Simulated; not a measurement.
System: InAs.

```xyz
4
Lattice="4.3808 0.0000 0.0000 -2.1904 3.7939 0.0000 0.0000 0.0000 6.5786" Properties=species:S:1:pos:R:3 pbc="T T T"
In    2.1904    1.2646    3.2933
In    0.0000    2.5293    0.0039
As    2.1904    1.2646    6.0503
As    0.0000    2.5293    2.7610
```

Space group P6₃mc; a point of a scan over the structure, not its minimum; a structure from a database of computed crystals, not necessarily the ambient phase; changed on purpose from its base cell (shift of As3 along [0 0 1], its symmetry partners moved alike: +0.313 A in the relaxed cell; c/a of the conventional cell at fixed volume 1.5017); not relaxed (largest force 0.9 eV/Å); PAW files of the earlier set (soft_1).

Method: DFT LDA, scalar-relativistic, plane waves, PAW.

What can the converged valence pseudo-density and electron localisation function tell about the bonding?

In–As (2.76 Å): the density is about 0.34 e/Å³ at the midpoint; the ELF peaks at about 0.75 between the atoms.

Does the calculation make it a metal, or give it a gap?

It is metallic or semimetallic at this level of theory: no gap opens.

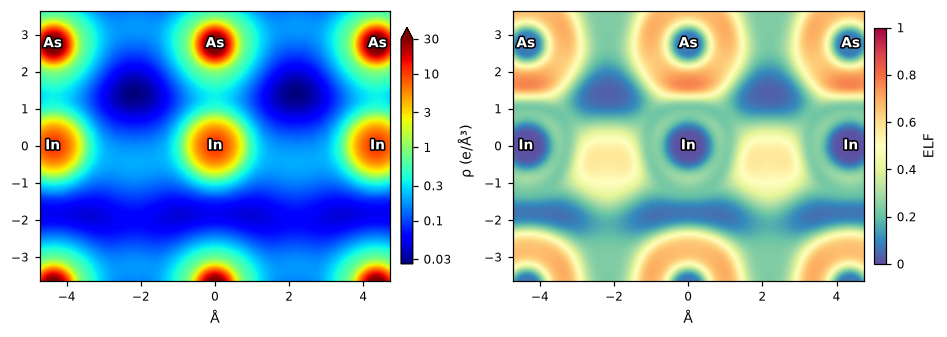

Computed valence pseudo-density and electron localisation function on the (100) plane of the conventional cell, in this order. 

The density is the valence pseudo-density of a PAW calculation; it isn't the true density close to the nuclei.

Run time: the LDA single point behind this (4 atoms in its input) took 24 s (wall time) on 2 threads of Arm Neoverse V1, with a peak memory of 0.47 GiB. Command: `dft run input.yaml --threads 2 --pin off --max-ram 4096MiB --backend cpu --events-out ev --progress --plain --runs-dir out`. The host was shared, so the time is rough. The program was a development build.
